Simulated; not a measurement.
## W5S8: geometry relaxation (part 1 of 2)

W5S8 (defect cell, 13 atoms in the cell), computed with DFT PBE, scalar-relativistic, plane waves, PAW, no spin polarisation.

The structure derives from a Materials Project entry. It belongs to a series of runs on one base structure; here: W interstitial, charge +0, atoms relaxed.

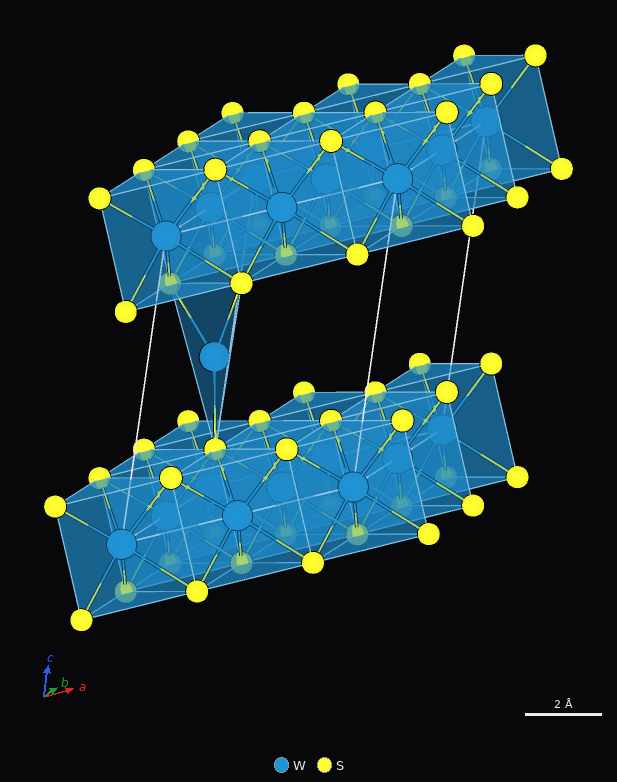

**Figure 1.** The structure as given in the input (polyhedral view of the cell of the calculation, seen slightly off an axis; polyhedra are completed across the faces of the cell). An atom can appear more than once, as a periodic image.

### Summary

| quantity | value |
| --- | --- |
| outcome | converged |
| electrons treated | 118 |
| free energy | −59144.9784 eV |
| Fermi energy | 10.786 eV |
| gap on the k-point mesh | none (metallic) |
| final volume | 263.11 Å³ |
| largest force (length of the vector) at the end | 0.008 eV/Å |
| hardware | 4 threads of Intel Xeon (Granite Rapids), 32 GiB of memory available, shared host |
| wall time | 33 s (CPU time 2.1 min) |
| peak memory | 0.88 GiB |

### Notes

Spin–orbit coupling is left out, which matters for W.

### Input
```yaml
crystal:
  lattice:
    - [3.187747326, -5.5213403304, 0.0]
    - [-3.187747326, -5.5213403304, 0.0]
    - [0.0, -3.6808935536, -7.4744493696]
  atoms:
    - { symbol: W, position: [0.5006774491, 0.5006774491, 0.9979676527] }
    - { symbol: W, position: [0.0006774491, 0.5006774491, 0.9979676527] }
    - { symbol: W, position: [0.5006774491, 0.0006774491, 0.9979676527] }
    - { symbol: W, position: [0.0006774491, 0.0006774491, 0.9979676527] }
    - { symbol: S, position: [0.9040742703, 0.9040742703, 0.7877771891] }
    - { symbol: S, position: [0.4040742703, 0.9040742703, 0.7877771891] }
    - { symbol: S, position: [0.9040742703, 0.4040742703, 0.7877771891] }
    - { symbol: S, position: [0.4040742703, 0.4040742703, 0.7877771891] }
    - { symbol: S, position: [0.7639482806, 0.7639482806, 0.2081551582] }
    - { symbol: S, position: [0.2639482806, 0.7639482806, 0.2081551582] }
    - { symbol: S, position: [0.7639482806, 0.2639482806, 0.2081551582] }
    - { symbol: S, position: [0.2639482806, 0.2639482806, 0.2081551582] }
    - { symbol: W, position: [0.2187401835, 0.2117606175, 0.5266184996] }
basis:
  ecutwfc: 420
  xc_grid: 2
kpoints:
  mp_grid: { grid: [3, 3, 3], shift: [0.0, 0.0, 0.0] }
hamiltonian:
  xc: pbe
scf:
  occupations: { method: gaussian, width: 0.02 }
output:
  forces: true
  stress: false
  eigenvalues: true
  write_density: true
  write_potential: true
  elf: true
  volumetric_format: npy
relax:
  adjacent_minimum: "off"
  f_tol: 0.02
  max_steps: 60
```

Launch command:
```bash
dft run input.yaml --threads 4 --pin off --max-ram 10240MiB --backend cpu --events-out ev --progress --plain --runs-dir out
```

### Log
```
Engine: dft, x86_64-unknown-linux-gnu
Pseudopotentials: kind: paw
Pseudopotential: W, paw, valence charge 14, recommended cutoff 420 eV (normal), W.paw
Pseudopotential: S, paw, valence charge 6, recommended cutoff 420 eV (normal), S.paw
Functional definition: PBE
  parameter kappa = 0.804
  parameter beta = 0.06672455060314922
  exchange = pbe_x(kappa = kappa, mu = beta*pi^2/3)
  correlation = pbe_c(beta = beta)
Crystal: 13 atoms, lattice volume = 263.110 Å³
Basis set: ecut = 420 eV, 5185 PW (Γ), exchange–correlation on 90×90×120 points (8 copies of the dense FFT grid, shifted against one another)
Bands: 72, of which v1, the nominal top of the filled ones, is band 59 counted from 1 (58 counted from 0)
Symmetry: 1 space group operations
Space group: P1 (ITA 1), of the structure as read, at distance tolerance 6.4e-5 Å
k-points: 14 of 27 (time reversal used)
Non-local potential: W, projectors of the file, l = 0: 3, l = 1: 2, l = 2: 2, l = 3: 1
Non-local potential: S, projectors of the file, l = 0: 2, l = 1: 2, l = 2: 2
PAW form: soft (Blöchl's): semilocal exchange-correlation on the pseudo side does not see the compensation charge
PAW one-centre angular grid: W, 590 points (default); XC on 64 Gauss nodes
PAW one-centre angular grid: S, 110 points (default); XC on 64 Gauss nodes
Initial density: superposition of atomic densities (neutral atoms: chi_scale 0, normalization atom), corrected by the library's trained network
Initial wavefunctions: pseudopotential atomic-orbital guess
Functional: x = pbe(κ = 0.804, μ = 0.2195149727645171), c = pbe(β = 0.06672455060314922)
SCF iter   1: F=—  HF=-59143.250204 eV  |F-HF|=—  |Δ(HF+E_count)|=         —  Δρ=1.67e-2  dr2=1.33e0  ethr=1.77e-3  ⟨swp⟩=7.8  Hψ=4161  notcnv=0  defer=20
preconditioner: auto → LDOS  [metal: Δε(μ)=0.020 eV  Ē_g=7.696 eV  σ=0.020 eV  W_gap=0.50  n_scr=64 (ndim 8)  ℏωp=20.2 eV  f_vac=0.103  D(μ)=20.25/eV (n_scr^D=218)  β→1.0]
SCF iter   2: F=—  HF=-59143.273943 eV  |F-HF|=—  |Δ(HF+E_count)|=   2.37e-2  Δρ=1.60e-2  dr2=8.92e-1  ethr=1.13e-3  ⟨swp⟩=2.0  Hψ=1276  notcnv=0  defer=64
SCF iter   3: F=—  HF=-59143.198079 eV  |F-HF|=—  |Δ(HF+E_count)|=   7.59e-2  Δρ=7.59e-3  dr2=5.07e-1  ethr=7.56e-4  ⟨swp⟩=2.0  Hψ=1043  notcnv=0  defer=69
SCF iter   4: F=—  HF=-59143.183542 eV  |F-HF|=—  |Δ(HF+E_count)|=   1.45e-2  Δρ=5.93e-3  dr2=2.81e-1  ethr=4.29e-4  ⟨swp⟩=1.0  Hψ=939  notcnv=0  defer=69
SCF iter   5: F=—  HF=-59143.171045 eV  |F-HF|=—  |Δ(HF+E_count)|=   1.25e-2  Δρ=4.46e-3  dr2=1.05e-1  ethr=2.38e-4  ⟨swp⟩=2.0  Hψ=996  notcnv=0  defer=69
SCF iter   6: F=—  HF=-59143.162166 eV  |F-HF|=—  |Δ(HF+E_count)|=   8.88e-3  Δρ=1.32e-3  dr2=8.10e-3  ethr=8.90e-5  ⟨swp⟩=2.0  Hψ=1135  notcnv=0  defer=69
SCF iter   7: F=—  HF=-59143.162182 eV  |F-HF|=—  |Δ(HF+E_count)|=   1.61e-5  Δρ=5.08e-4  dr2=8.88e-4  ethr=6.86e-6  ⟨swp⟩=1.6  Hψ=1108  notcnv=0  defer=69
SCF iter   8: F=—  HF=-59143.162352 eV  |F-HF|=—  |Δ(HF+E_count)|=   1.70e-4  Δρ=2.50e-4  dr2=1.74e-4  ethr=7.53e-7  ⟨swp⟩=2.0  Hψ=1240  notcnv=0  defer=69
SCF iter   9: F=—  HF=-59143.162404 eV  |F-HF|=—  |Δ(HF+E_count)|=   5.18e-5  Δρ=7.77e-5  dr2=1.81e-5  ethr=1.48e-7  ⟨swp⟩=2.0  Hψ=1316  notcnv=0  defer=69
SCF iter  10: F=-59143.162415 eV  HF=-59143.162414 eV  |F-HF|=1.25e-6  |Δ(HF+E_count)|=   9.62e-6  Δρ=3.61e-5  dr2=3.26e-6  ethr=8.47e-9  ⟨swp⟩=19.9  Hψ=9542  notcnv=0
SCF 1 converged in 10 iterations: F = -59143.162415 eV  dr2 = 3.26e-6
  greatest PAW one-centre occupation: 1.000 electrons in one spin orbital (limit 2), on the W atom at site 3 (counted from 0), in its partial waves of l = 0
relax step   1: F+E_penalty+E_count = -59143.16241492 eV  Δ(F+E_penalty+E_count) = +0.000e0 eV  max|allowed force component| = 2.099e0 eV/Å  Δτ_max = 0.0000 Å  (10 SCF iters, dr2 threshold 1.00e-5 eV, accepted)
Initial density: handed on by an earlier stage of this run
Initial wavefunctions: those handed on with the density
iter 1 solved again at ethr=2.95e-4 eV; its pass at ethr=3.10e-3 eV (dr2=3.48e-1 eV) is discarded
SCF iter   1: F=—  HF=-59143.941135 eV  |F-HF|=—  |Δ(HF+E_count)|=         —  Δρ=1.59e-2  dr2=3.33e-1  ethr=2.95e-4  ⟨swp⟩=2.1  Hψ=3478  notcnv=0  defer=69
preconditioner: auto → LDOS  [metal: Δε(μ)=0.008 eV  Ē_g=7.716 eV  σ=0.020 eV  W_gap=0.24  n_scr=64 (ndim 8)  ℏωp=20.2 eV  f_vac=0.098  D(μ)=19.58/eV (n_scr^D=218)  β→1.0]
SCF iter   2: F=—  HF=-59143.944649 eV  |F-HF|=—  |Δ(HF+E_count)|=   3.51e-3  Δρ=6.64e-3  dr2=1.26e-1  ethr=2.82e-4  ⟨swp⟩=3.0  Hψ=1909  notcnv=0  defer=69
SCF iter   3: F=—  HF=-59143.927285 eV  |F-HF|=—  |Δ(HF+E_count)|=   1.74e-2  Δρ=4.40e-3  dr2=4.88e-2  ethr=1.07e-4  ⟨swp⟩=3.0  Hψ=1918  notcnv=0  defer=69
SCF iter   4: F=—  HF=-59143.918305 eV  |F-HF|=—  |Δ(HF+E_count)|=   8.98e-3  Δρ=9.52e-4  dr2=3.79e-3  ethr=4.14e-5  ⟨swp⟩=2.1  Hψ=1161  notcnv=0  defer=69
SCF iter   5: F=—  HF=-59143.917723 eV  |F-HF|=—  |Δ(HF+E_count)|=   5.82e-4  Δρ=4.10e-4  dr2=6.90e-4  ethr=3.21e-6  ⟨swp⟩=2.0  Hψ=1553  notcnv=0  defer=69
SCF iter   6: F=—  HF=-59143.917738 eV  |F-HF|=—  |Δ(HF+E_count)|=   1.57e-5  Δρ=1.96e-4  dr2=2.21e-4  ethr=5.85e-7  ⟨swp⟩=2.0  Hψ=1375  notcnv=0  defer=69
SCF iter   7: F=—  HF=-59143.917720 eV  |F-HF|=—  |Δ(HF+E_count)|=   1.86e-5  Δρ=1.04e-4  dr2=7.03e-5  ethr=8.47e-8  ⟨swp⟩=19.2  Hψ=10765  notcnv=0
SCF iter   8: F=-59143.917693 eV  HF=-59143.917719 eV  |F-HF|=2.67e-5  |Δ(HF+E_count)|=   4.42e-7  Δρ=6.91e-5  dr2=3.20e-5  ethr=5.96e-8  ⟨swp⟩=14.0  Hψ=9060  notcnv=0
SCF 2 converged in 8 iterations: F = -59143.917693 eV  dr2 = 3.20e-5
relax step   2: F+E_penalty+E_count = -59143.91769262 eV  Δ(F+E_penalty+E_count) = -7.553e-1 eV  max|allowed force component| = 1.814e0 eV/Å  Δτ_max = 0.1948 Å  (8 SCF iters, dr2 threshold 1.00e-4 eV, accepted)
SCF iter   1: F=—  HF=-59144.503000 eV  |F-HF|=—  |Δ(HF+E_count)|=         —  Δρ=1.43e-2  dr2=3.24e-1  ethr=2.08e-3  ⟨swp⟩=4.7  Hψ=2202  notcnv=0  defer=79
preconditioner: auto → LDOS  [insulator: Δε(μ)=0.055 eV  Ē_g=7.742 eV  σ=0.020 eV  W_gap=0.74  n_scr=64 (ndim 8)  ℏωp=20.2 eV  f_vac=0.101  D(μ)=8.16/eV (n_scr^D=64)  ε∞_Penn≈7.8  β→1.0]
SCF iter   2: F=—  HF=-59144.510599 eV  |F-HF|=—  |Δ(HF+E_count)|=   7.60e-3  Δρ=7.57e-3  dr2=2.34e-1  ethr=2.75e-4  ⟨swp⟩=3.0  Hψ=2132  notcnv=0  defer=79
SCF iter   3: F=—  HF=-59144.463776 eV  |F-HF|=—  |Δ(HF+E_count)|=   4.68e-2  Δρ=2.33e-3  dr2=1.76e-2  ethr=1.98e-4  ⟨swp⟩=3.0  Hψ=1711  notcnv=0  defer=79
SCF iter   4: F=—  HF=-59144.460744 eV  |F-HF|=—  |Δ(HF+E_count)|=   3.03e-3  Δρ=4.61e-4  dr2=8.73e-4  ethr=1.49e-5  ⟨swp⟩=2.0  Hψ=1652  notcnv=0  defer=79
SCF iter   5: F=—  HF=-59144.460760 eV  |F-HF|=—  |Δ(HF+E_count)|=   1.57e-5  Δρ=2.09e-4  dr2=2.79e-4  ethr=7.40e-7  ⟨swp⟩=2.0  Hψ=1521  notcnv=0  defer=79
SCF iter   6: F=—  HF=-59144.460778 eV  |F-HF|=—  |Δ(HF+E_count)|=   1.82e-5  Δρ=1.16e-4  dr2=1.04e-4  ethr=2.36e-7  ⟨swp⟩=2.6  Hψ=1315  notcnv=0  defer=79
SCF iter   7: F=-59144.460731 eV  HF=-59144.460772 eV  |F-HF|=4.03e-5  |Δ(HF+E_count)|=   6.11e-6  Δρ=7.52e-5  dr2=4.66e-5  ethr=8.47e-8  ⟨swp⟩=20.2  Hψ=10377  notcnv=0
SCF 3 converged in 7 iterations: F = -59144.460731 eV  dr2 = 4.66e-5
relax step   3: F+E_penalty+E_count = -59144.46073149 eV  Δ(F+E_penalty+E_count) = -5.430e-1 eV  max|allowed force component| = 1.649e0 eV/Å  Δτ_max = 0.1952 Å  (7 SCF iters, dr2 threshold 1.00e-4 eV, accepted)
SCF iter   1: F=—  HF=-59144.929045 eV  |F-HF|=—  |Δ(HF+E_count)|=         —  Δρ=1.23e-2  dr2=3.17e-1  ethr=2.50e-3  ⟨swp⟩=4.8  Hψ=2159  notcnv=0  defer=99
preconditioner: auto → LDOS  [insulator: Δε(μ)=0.051 eV  Ē_g=7.805 eV  σ=0.020 eV  W_gap=0.65  n_scr=64 (ndim 8)  ℏωp=20.2 eV  f_vac=0.106  D(μ)=20.19/eV (n_scr^D=218)  ε∞_Penn≈7.7  β→1.0]
SCF iter   2: F=—  HF=-59144.913626 eV  |F-HF|=—  |Δ(HF+E_count)|=   1.54e-2  Δρ=5.98e-3  dr2=1.61e-1  ethr=2.68e-4  ⟨swp⟩=3.0  Hψ=1908  notcnv=0  defer=99
SCF iter   3: F=—  HF=-59144.878032 eV  |F-HF|=—  |Δ(HF+E_count)|=   3.56e-2  Δρ=1.81e-3  dr2=2.03e-2  ethr=1.37e-4  ⟨swp⟩=3.0  Hψ=1652  notcnv=0  defer=99
SCF iter   4: F=—  HF=-59144.875831 eV  |F-HF|=—  |Δ(HF+E_count)|=   2.20e-3  Δρ=8.17e-4  dr2=4.35e-3  ethr=1.72e-5  ⟨swp⟩=2.0  Hψ=1524  notcnv=0  defer=99
SCF iter   5: F=—  HF=-59144.875663 eV  |F-HF|=—  |Δ(HF+E_count)|=   1.68e-4  Δρ=4.94e-4  dr2=1.79e-3  ethr=3.68e-6  ⟨swp⟩=2.4  Hψ=1387  notcnv=0  defer=99
SCF iter   6: F=—  HF=-59144.875427 eV  |F-HF|=—  |Δ(HF+E_count)|=   2.36e-4  Δρ=2.51e-4  dr2=3.39e-4  ethr=1.51e-6  ⟨swp⟩=2.0  Hψ=1342  notcnv=0  defer=99
SCF iter   7: F=—  HF=-59144.875416 eV  |F-HF|=—  |Δ(HF+E_count)|=   1.10e-5  Δρ=1.54e-4  dr2=1.64e-4  ethr=2.87e-7  ⟨swp⟩=2.6  Hψ=1406  notcnv=0  defer=99
SCF iter   8: F=-59144.875351 eV  HF=-59144.875415 eV  |F-HF|=6.38e-5  |Δ(HF+E_count)|=   9.32e-7  Δρ=9.91e-5  dr2=7.58e-5  ethr=8.47e-8  ⟨swp⟩=19.4  Hψ=10412  notcnv=0
SCF 4 converged in 8 iterations: F = -59144.875351 eV  dr2 = 7.58e-5
relax step   4: F+E_penalty+E_count = -59144.87535113 eV  Δ(F+E_penalty+E_count) = -4.146e-1 eV  max|allowed force component| = 8.008e-1 eV/Å  Δτ_max = 0.1916 Å  (8 SCF iters, dr2 threshold 1.00e-4 eV, accepted)
SCF iter   1: F=—  HF=-59145.004705 eV  |F-HF|=—  |Δ(HF+E_count)|=         —  Δρ=8.89e-3  dr2=1.89e-1  ethr=2.01e-3  ⟨swp⟩=4.3  Hψ=2139  notcnv=0  defer=98
preconditioner: auto → LDOS  [metal: Δε(μ)=0.023 eV  Ē_g=7.825 eV  σ=0.020 eV  W_gap=0.48  n_scr=64 (ndim 8)  ℏωp=20.2 eV  f_vac=0.110  D(μ)=10.84/eV (n_scr^D=96)  β→1.0]
SCF iter   2: F=—  HF=-59145.006448 eV  |F-HF|=—  |Δ(HF+E_count)|=   1.74e-3  Δρ=4.80e-3  dr2=1.21e-1  ethr=1.60e-4  ⟨swp⟩=3.0  Hψ=1913  notcnv=0  defer=98
SCF iter   3: F=—  HF=-59144.977934 eV  |F-HF|=—  |Δ(HF+E_count)|=   2.85e-2  Δρ=1.68e-3  dr2=1.98e-2  ethr=1.03e-4  ⟨swp⟩=3.0  Hψ=1662  notcnv=0  defer=98
SCF iter   4: F=—  HF=-59144.975992 eV  |F-HF|=—  |Δ(HF+E_count)|=   1.94e-3  Δρ=8.92e-4  dr2=6.14e-3  ethr=1.68e-5  ⟨swp⟩=2.0  Hψ=1477  notcnv=0  defer=98
SCF iter   5: F=—  HF=-59144.975737 eV  |F-HF|=—  |Δ(HF+E_count)|=   2.55e-4  Δρ=5.60e-4  dr2=2.45e-3  ethr=5.20e-6  ⟨swp⟩=2.9  Hψ=1379  notcnv=0  defer=98
SCF iter   6: F=—  HF=-59144.975569 eV  |F-HF|=—  |Δ(HF+E_count)|=   1.68e-4  Δρ=2.63e-4  dr2=4.75e-4  ethr=2.08e-6  ⟨swp⟩=2.6  Hψ=1242  notcnv=0  defer=98
SCF iter   7: F=—  HF=-59144.975554 eV  |F-HF|=—  |Δ(HF+E_count)|=   1.50e-5  Δρ=1.27e-4  dr2=1.01e-4  ethr=4.03e-7  ⟨swp⟩=2.3  Hψ=1182  notcnv=0  defer=98
SCF iter   8: F=-59144.975540 eV  HF=-59144.975557 eV  |F-HF|=1.62e-5  |Δ(HF+E_count)|=   2.42e-6  Δρ=5.76e-5  dr2=2.17e-5  ethr=8.47e-8  ⟨swp⟩=19.6  Hψ=10394  notcnv=0
SCF 5 converged in 8 iterations: F = -59144.975540 eV  dr2 = 2.17e-5
relax step   5: F+E_penalty+E_count = -59144.97554036 eV  Δ(F+E_penalty+E_count) = -1.002e-1 eV  max|allowed force component| = 1.258e-1 eV/Å  Δτ_max = 0.1488 Å  (8 SCF iters, dr2 threshold 1.00e-4 eV, accepted)
SCF iter   1: F=—  HF=-59144.979082 eV  |F-HF|=—  |Δ(HF+E_count)|=         —  Δρ=1.38e-3  dr2=8.78e-3  ethr=6.05e-5  ⟨swp⟩=3.1  Hψ=1986  notcnv=0  defer=98
preconditioner: auto → LDOS  [insulator: Δε(μ)=0.035 eV  Ē_g=7.806 eV  σ=0.020 eV  W_gap=0.72  n_scr=64 (ndim 8)  ℏωp=20.2 eV  f_vac=0.109  D(μ)=11.66/eV (n_scr^D=96)  ε∞_Penn≈7.7  β→1.0]
SCF iter   2: F=—  HF=-59144.979246 eV  |F-HF|=—  |Δ(HF+E_count)|=   1.63e-4  Δρ=1.14e-3  dr2=8.69e-3  ethr=7.44e-6  ⟨swp⟩=2.2  Hψ=1941  notcnv=0  defer=98
SCF iter   3: F=—  HF=-59144.977022 eV  |F-HF|=—  |Δ(HF+E_count)|=   2.22e-3  Δρ=2.19e-4  dr2=2.75e-4  ethr=7.37e-6  ⟨swp⟩=2.1  Hψ=1673  notcnv=0  defer=98
SCF iter   4: F=—  HF=-59144.976930 eV  |F-HF|=—  |Δ(HF+E_count)|=   9.13e-5  Δρ=9.30e-5  dr2=6.56e-5  ethr=2.33e-7  ⟨swp⟩=2.0  Hψ=1380  notcnv=0  defer=98
SCF iter   5: F=—  HF=-59144.976927 eV  |F-HF|=—  |Δ(HF+E_count)|=   3.38e-6  Δρ=5.77e-5  dr2=2.82e-5  ethr=5.56e-8  ⟨swp⟩=2.0  Hψ=1337  notcnv=0  defer=98
SCF iter   6: F=—  HF=-59144.976925 eV  |F-HF|=—  |Δ(HF+E_count)|=   1.69e-6  Δρ=3.25e-5  dr2=8.25e-6  ethr=2.39e-8  ⟨swp⟩=2.0  Hψ=1189  notcnv=0  defer=98
SCF iter   7: F=—  HF=-59144.976925 eV  |F-HF|=—  |Δ(HF+E_count)|=   4.79e-7  Δρ=1.56e-5  dr2=1.50e-6  ethr=7.00e-9  ⟨swp⟩=2.0  Hψ=1017  notcnv=0  defer=98
SCF iter   8: F=-59144.976925 eV  HF=-59144.976925 eV  |F-HF|=2.58e-7  |Δ(HF+E_count)|=   3.99e-8  Δρ=7.51e-6  dr2=3.39e-7  ethr=8.38e-10  ⟨swp⟩=17.8  Hψ=8525  notcnv=0
SCF 6 converged in 8 iterations: F = -59144.976925 eV  dr2 = 3.39e-7
relax step   6: F+E_penalty+E_count = -59144.97692454 eV  Δ(F+E_penalty+E_count) = -1.384e-3 eV  max|allowed force component| = 7.347e-2 eV/Å  Δτ_max = 0.0197 Å  (8 SCF iters, dr2 threshold 9.89e-7 eV, accepted)
SCF iter   1: F=—  HF=-59144.978761 eV  |F-HF|=—  |Δ(HF+E_count)|=         —  Δρ=5.95e-4  dr2=1.21e-3  ethr=1.42e-5  ⟨swp⟩=3.0  Hψ=1940  notcnv=0  defer=98
preconditioner: auto → LDOS  [insulator: Δε(μ)=0.037 eV  Ē_g=7.805 eV  σ=0.020 eV  W_gap=0.73  n_scr=64 (ndim 8)  ℏωp=20.2 eV  f_vac=0.109  D(μ)=11.64/eV (n_scr^D=96)  ε∞_Penn≈7.7  β→1.0]
SCF iter   2: F=—  HF=-59144.978758 eV  |F-HF|=—  |Δ(HF+E_count)|=   3.14e-6  Δρ=4.52e-4  dr2=1.13e-3  ethr=1.03e-6  ⟨swp⟩=2.8  Hψ=2335  notcnv=0  defer=98
SCF iter   3: F=—  HF=-59144.978471 eV  |F-HF|=—  |Δ(HF+E_count)|=   2.87e-4  Δρ=8.55e-5  dr2=3.49e-5  ethr=9.54e-7  ⟨swp⟩=2.0  Hψ=1541  notcnv=0  defer=98
SCF iter   4: F=—  HF=-59144.978398 eV  |F-HF|=—  |Δ(HF+E_count)|=   7.27e-5  Δρ=2.66e-5  dr2=3.31e-6  ethr=2.95e-8  ⟨swp⟩=2.0  Hψ=1382  notcnv=0  defer=98
SCF iter   5: F=—  HF=-59144.978398 eV  |F-HF|=—  |Δ(HF+E_count)|=   2.46e-7  Δρ=1.24e-5  dr2=7.27e-7  ethr=2.81e-9  ⟨swp⟩=2.0  Hψ=1386  notcnv=0  defer=98
SCF iter   6: F=—  HF=-59144.978398 eV  |F-HF|=—  |Δ(HF+E_count)|=   2.28e-8  Δρ=5.47e-6  dr2=1.64e-7  ethr=6.16e-10  ⟨swp⟩=2.0  Hψ=1368  notcnv=0  defer=98
SCF iter   7: F=-59144.978398 eV  HF=-59144.978398 eV  |F-HF|=9.59e-9  |Δ(HF+E_count)|=   1.17e-8  Δρ=1.94e-6  dr2=1.54e-8  ethr=8.47e-11  ⟨swp⟩=15.7  Hψ=7589  notcnv=0
SCF 7 converged in 7 iterations: F = -59144.978398 eV  dr2 = 1.54e-8
relax step   7: F+E_penalty+E_count = -59144.97839803 eV  Δ(F+E_penalty+E_count) = -1.473e-3 eV  max|allowed force component| = 7.122e-3 eV/Å  Δτ_max = 0.0072 Å  (7 SCF iters, accepted)
```

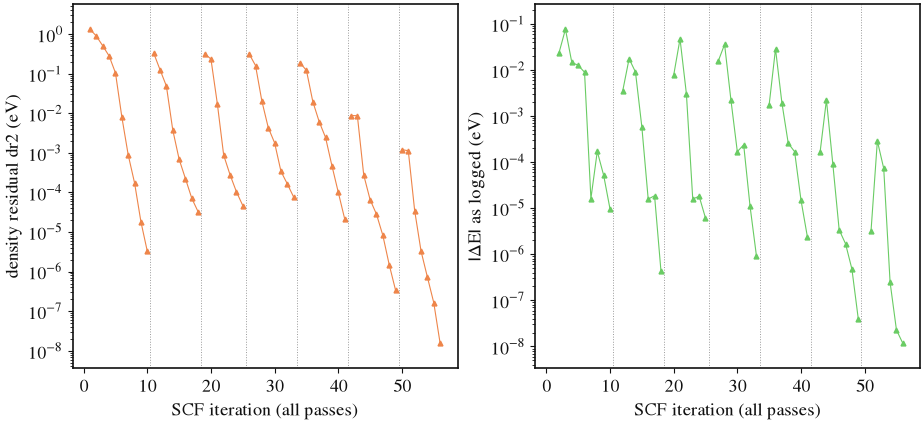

**Figure 2.** Convergence of the self-consistent field: density residual dr2 and size of the energy change against the SCF iteration. The dotted lines part the SCF passes of the relaxation: geometry steps, rejected trials and re-solves on a re-selected basis. The 7 passes take 7 to 10 iterations each, 56 in all.

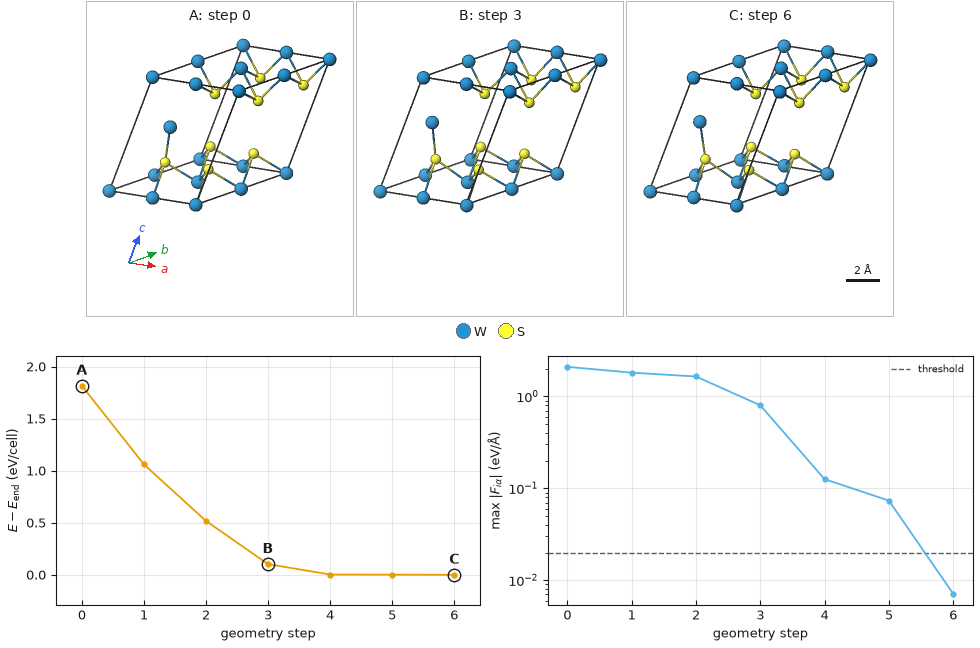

**Figure 3.** Frames of the relaxation (ball-and-stick view of the cell of the calculation, seen at an oblique angle) above the curves, on which the letters mark them (the first geometry is step 0 here and step 1 in the log).
